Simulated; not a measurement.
Run report: Ca4Al6O13 (charge +4), field-gradient calculation (part 1 of 2)

System: Ca4Al6O13 (I-43m, 23 atoms in the cell, total charge +4).
Method: DFT, PBE, plane waves, PAW, no spin polarisation.

Some settings of this run were made unusual or wrong on purpose.

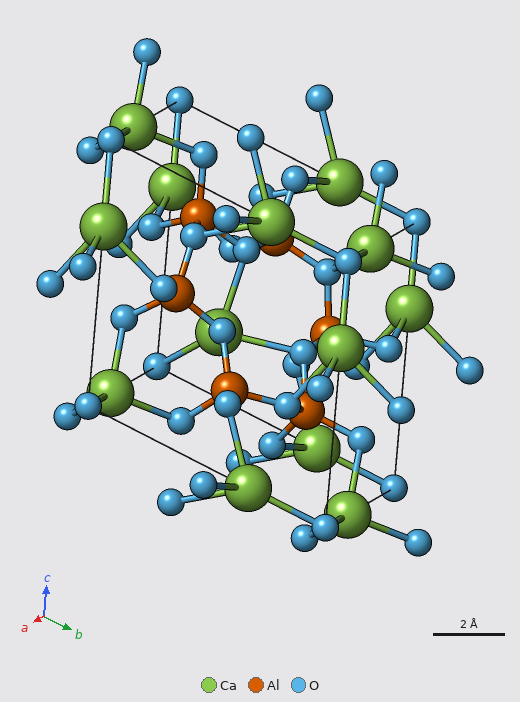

**Figure 1.** The structure as given in the input (ball-and-stick view of the cell of the calculation, seen slightly off an axis; bonded neighbours outside the cell are drawn too).

**Input file**
```yaml
crystal:
  lattice:
    - [-4.43, 4.43, 4.43]
    - [4.43, -4.43, 4.43]
    - [4.43, 4.43, -4.43]
  atoms:
    - { symbol: Ca, position: [0.3254015934, 0.3254015934, 0.3254015934] }
    - { symbol: Ca, position: [0.6745984066, 0.0, 0.0] }
    - { symbol: Ca, position: [0.0, 0.0, 0.6745984066] }
    - { symbol: Ca, position: [0.0, 0.6745984066, 0.0] }
    - { symbol: Al, position: [0.5, 0.25, 0.75] }
    - { symbol: Al, position: [0.75, 0.5, 0.25] }
    - { symbol: Al, position: [0.5, 0.75, 0.25] }
    - { symbol: Al, position: [0.25, 0.5, 0.75] }
    - { symbol: Al, position: [0.25, 0.75, 0.5] }
    - { symbol: Al, position: [0.75, 0.25, 0.5] }
    - { symbol: O, position: [0.0, 0.0, 0.0] }
    - { symbol: O, position: [0.4369384243, 0.4369384243, 0.7020542067] }
    - { symbol: O, position: [0.5630615757, 0.2651157823, 0.0] }
    - { symbol: O, position: [0.7348842177, 0.7348842177, 0.2979457933] }
    - { symbol: O, position: [0.2651157823, 0.5630615757, 0.0] }
    - { symbol: O, position: [0.7020542067, 0.4369384243, 0.4369384243] }
    - { symbol: O, position: [0.0, 0.5630615757, 0.2651157823] }
    - { symbol: O, position: [0.2979457933, 0.7348842177, 0.7348842177] }
    - { symbol: O, position: [0.0, 0.2651157823, 0.5630615757] }
    - { symbol: O, position: [0.5630615757, 0.0, 0.2651157823] }
    - { symbol: O, position: [0.4369384243, 0.7020542067, 0.4369384243] }
    - { symbol: O, position: [0.2651157823, 0.0, 0.5630615757] }
    - { symbol: O, position: [0.7348842177, 0.2979457933, 0.7348842177] }
kpoints:
  mp_grid: { grid: [3, 3, 3] }
scf:
  occupations: { method: fermi_dirac, width: 0.02 }
  max_iter: 60
hamiltonian:
  xc: pbe
  pseudopotentials: { kind: paw }
output:
  forces: true
  stress: true
  populations: true
  efg:
    quadrupole_moments_barn: { Ca: -0.0408, Al: 0.1466, O: -0.02558 }
    contact_densities: true
total_charge: 4
```

Launch command:
```bash
dft run input.yaml --threads 1 --pin off --max-ram 3072MiB --backend cpu --events-out ev --progress --plain --runs-dir out
```

**Output**
```
Engine: dft, aarch64-unknown-linux-gnu
Pseudopotentials: kind: paw
Pseudopotential: Ca, paw, valence charge 10, recommended cutoff 420 eV (normal), Ca.paw
Pseudopotential: Al, paw, valence charge 3, recommended cutoff 420 eV (normal), Al.paw
Pseudopotential: O, paw, valence charge 6, recommended cutoff 420 eV (normal), O.paw
Functional definition: PBE
  parameter kappa = 0.804
  parameter beta = 0.06672455060314922
  exchange = pbe_x(kappa = kappa, mu = beta*pi^2/3)
  correlation = pbe_c(beta = beta)
Crystal: 23 atoms, lattice volume = 347.753 Å³
Basis set: ecut = 420 eV, 6819 PW (Γ), exchange–correlation on 108×108×108 points (8 copies of the dense FFT grid, shifted against one another)
Bands: 89, of which v1, the nominal top of the filled ones, is band 66 counted from 1 (65 counted from 0)
Symmetry: 24 space group operations
Space group: I-43m (ITA 217), of the structure as read, at distance tolerance 7.0e-5 Å
k-points: 4 of 27 (time reversal used)
Non-local potential: Ca, projectors of the file, l = 0: 3, l = 1: 2, l = 2: 2
Non-local potential: Al, projectors of the file, l = 0: 2, l = 1: 2, l = 2: 1
Non-local potential: O, projectors of the file, l = 0: 2, l = 1: 2, l = 2: 1
PAW form: soft (Blöchl's): semilocal exchange-correlation on the pseudo side does not see the compensation charge
PAW one-centre angular grid: Ca, 110 points (default); XC on 64 Gauss nodes
PAW one-centre angular grid: Al, 110 points (default); XC on 64 Gauss nodes
PAW one-centre angular grid: O, 110 points (default); XC on 64 Gauss nodes
Initial density: superposition of atomic densities (neutral atoms scaled as one to the charged cell's electrons: chi_scale 0, normalization atom), corrected by the library's trained network
Initial wavefunctions: pseudopotential atomic-orbital guess
Functional: x = pbe(κ = 0.804, μ = 0.2195149727645171), c = pbe(β = 0.06672455060314922)
SCF iter   1: F=—  HF=-17920.709889 eV  |F-HF|=—  |Δ(HF+E_count)|=         —  Δρ=1.13e-1  dr2=8.58e1  ethr=1.77e-3  ⟨swp⟩=8.0  Hψ=1778  notcnv=0  defer=29
preconditioner: auto → LDOS  [insulator: Δε(μ)=0.755 eV  Ē_g=14.588 eV  σ=0.020 eV  W_gap=0.57  n_scr=78 (ndim 8)  ℏωp=22.2 eV  f_vac=0.088  D(μ)=65.60/eV (n_scr^D=1156)  ε∞_Penn≈3.3  β→1.0]
SCF iter   2: F=—  HF=-17917.865231 eV  |F-HF|=—  |Δ(HF+E_count)|=    2.84e0  Δρ=6.40e-2  dr2=1.28e1  ethr=1.77e-3  ⟨swp⟩=4.0  Hψ=769  notcnv=0  defer=54
SCF iter   3: F=—  HF=-17915.791353 eV  |F-HF|=—  |Δ(HF+E_count)|=    2.07e0  Δρ=3.09e-2  dr2=5.26e0  ethr=1.77e-3  ⟨swp⟩=3.2  Hψ=631  notcnv=0  defer=54
SCF iter   4: F=—  HF=-17915.529973 eV  |F-HF|=—  |Δ(HF+E_count)|=   2.61e-1  Δρ=2.38e-2  dr2=3.56e0  ethr=1.77e-3  ⟨swp⟩=2.0  Hψ=411  notcnv=0  defer=56
SCF iter   5: F=—  HF=-17915.543211 eV  |F-HF|=—  |Δ(HF+E_count)|=   1.32e-2  Δρ=5.92e-2  dr2=2.66e1  ethr=1.77e-3  ⟨swp⟩=2.0  Hψ=354  notcnv=0  defer=56  recentre
SCF iter   6: F=—  HF=-17915.367817 eV  |F-HF|=—  |Δ(HF+E_count)|=   1.75e-1  Δρ=8.91e-3  dr2=5.85e-1  ethr=1.77e-3  ⟨swp⟩=1.0  Hψ=386  notcnv=0  defer=56
SCF iter   7: F=—  HF=-17915.358940 eV  |F-HF|=—  |Δ(HF+E_count)|=   8.88e-3  Δρ=1.40e-3  dr2=1.39e-2  ethr=4.43e-4  ⟨swp⟩=1.0  Hψ=326  notcnv=0  defer=56
SCF iter   8: F=—  HF=-17915.358725 eV  |F-HF|=—  |Δ(HF+E_count)|=   2.15e-4  Δρ=5.28e-5  dr2=1.06e-5  ethr=1.05e-5  ⟨swp⟩=1.0  Hψ=300  notcnv=0  defer=56
SCF iter   9: F=—  HF=-17915.358620 eV  |F-HF|=—  |Δ(HF+E_count)|=   1.04e-4  Δρ=1.27e-4  dr2=1.04e-4  ethr=8.06e-9  ⟨swp⟩=2.0  Hψ=551  notcnv=0  defer=56
SCF iter  10: F=—  HF=-17915.358620 eV  |F-HF|=—  |Δ(HF+E_count)|=   5.56e-7  Δρ=6.29e-5  dr2=2.41e-5  ethr=8.06e-9  ⟨swp⟩=2.5  Hψ=484  notcnv=0  defer=56
SCF iter  11: F=—  HF=-17915.358620 eV  |F-HF|=—  |Δ(HF+E_count)|=   1.10e-7  Δρ=1.22e-5  dr2=1.15e-6  ethr=8.06e-9  ⟨swp⟩=1.2  Hψ=301  notcnv=0  defer=56
SCF iter  12: F=—  HF=-17915.358620 eV  |F-HF|=—  |Δ(HF+E_count)|=   6.84e-9  Δρ=7.53e-6  dr2=4.84e-7  ethr=8.69e-10  ⟨swp⟩=1.0  Hψ=300  notcnv=0  defer=56
SCF iter  13: F=-17915.358620 eV  HF=-17915.358620 eV  |F-HF|=2.06e-9  |Δ(HF+E_count)|=   2.76e-9  Δρ=6.50e-7  dr2=3.07e-9  ethr=7.58e-11  ⟨swp⟩=11.0  Hψ=1766  notcnv=0
SCF 1 converged in 13 iterations: F = -17915.358620 eV  dr2 = 3.07e-9
  greatest PAW one-centre occupation: 0.995 electrons in one spin orbital (limit 2), on the Ca atom at site 1 (counted from 0), in its partial waves of l = 0
```

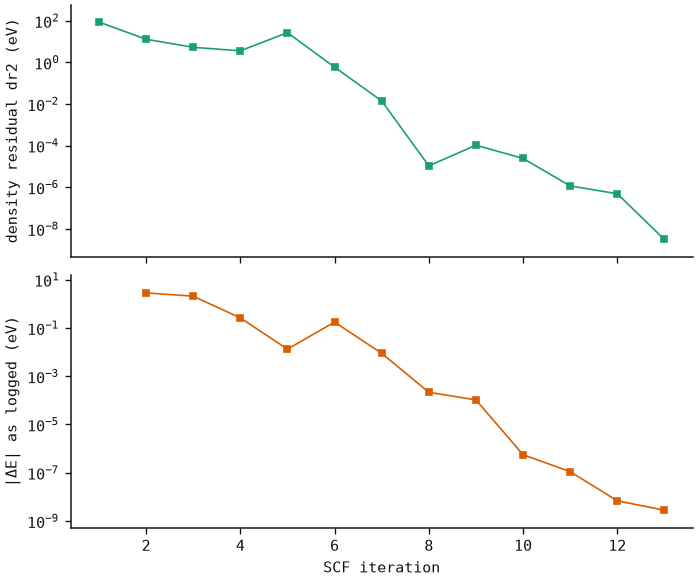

**Figure 2.** Convergence of the self-consistent field: density residual dr2 and size of the energy change against the SCF iteration. The residual falls unevenly and jumps up by a factor of two or more 2 times on the way down.

```
SCF converged after 13 iterations
Free energy (F): -17915.358620 eV
Harris-Foulkes:  -17915.358620 eV  (|F-HF|=2.06e-9)
Internal energy: -17915.304476 eV  (E = F + TS)
E sigma→0 (E₀):  -17915.331548 eV
Entropy (-TS):   -0.054144 eV (-2.354 meV/atom)
Fermi energy:    2.721141 eV
--- Per-component energies (eV) ---
  E_band       = -916.415618
  E_kinetic    = 3498.000721
  E_local      = -8703.848868  (includes V_loc(G=0)·N_el)
  E_nonlocal   = 932.368141
  E_hartree    = 3071.438966
  E_xc         = -1718.845259
  E_vxc        = -2044.868880  (∫ρ·V_xc dr)
  E_paw        = -8290.211745  (= ΣΔE_a)
  E_vpaw       = -740.975992  (= ΣTr[D̂ρ^β])
  E_aug_tail   = 0.031425  (compensation charges beyond the density's cutoff)
  E_ewald      = -6704.237857
  E_smearing   = -0.054144  (= −TS)
  E_closure    = 0.000000  (closes the sum)
  E_deformation_potential = 51.944958  (in the stress; not in F)
  Σ components = -17915.358620   (vs F -17915.358620, Δ=0.00e0)
--- Forces (eV/Å), atoms counted from 1 ---
  atom   1  Ca     0.10235347     0.10235347     0.10235347
  atom   2  Ca     0.10235347    -0.10235347    -0.10235347
  atom   3  Ca    -0.10235347    -0.10235347     0.10235347
  atom   4  Ca    -0.10235347     0.10235347    -0.10235347
  atom   5  Al    -0.00000000    -0.00000000     0.00000000
  atom   6  Al    -0.00000000    -0.00000000    -0.00000000
  atom   7  Al    -0.00000000     0.00000000    -0.00000000
  atom   8  Al     0.00000000     0.00000000    -0.00000000
  atom   9  Al    -0.00000000     0.00000000     0.00000000
  atom  10  Al    -0.00000000    -0.00000000     0.00000000
  atom  11  O      0.00000000     0.00000000    -0.00000000
  atom  12  O     -0.24319881    -0.24319881    -0.04595878
  atom  13  O     -0.24319881     0.24319881     0.04595878
  atom  14  O      0.24319881     0.24319881    -0.04595878
  atom  15  O      0.24319881    -0.24319881     0.04595878
  atom  16  O     -0.04595878    -0.24319881    -0.24319881
  atom  17  O      0.04595878    -0.24319881     0.24319881
  atom  18  O     -0.04595878     0.24319881     0.24319881
  atom  19  O      0.04595878     0.24319881    -0.24319881
  atom  20  O     -0.24319881     0.04595878     0.24319881
  atom  21  O     -0.24319881    -0.04595878    -0.24319881
  atom  22  O      0.24319881     0.04595878    -0.24319881
  atom  23  O      0.24319881    -0.04595878     0.24319881
  max |Σ_I F_I| component: 2.22e-16 eV/Å
--- Stress (GPa, compression-positive) ---
        7.196302       0.000000       0.000000
       -0.000000       7.196302       0.000000
        0.000000      -0.000000       7.196302
  P = ⅓ Tr σ = 7.1963 GPa (71.963 kbar)
```

Time and hardware: the run behind this (23 atoms in its input) took 25 s (wall time) on one thread of Arm Neoverse V1. The host was shared, and the program was a development build.
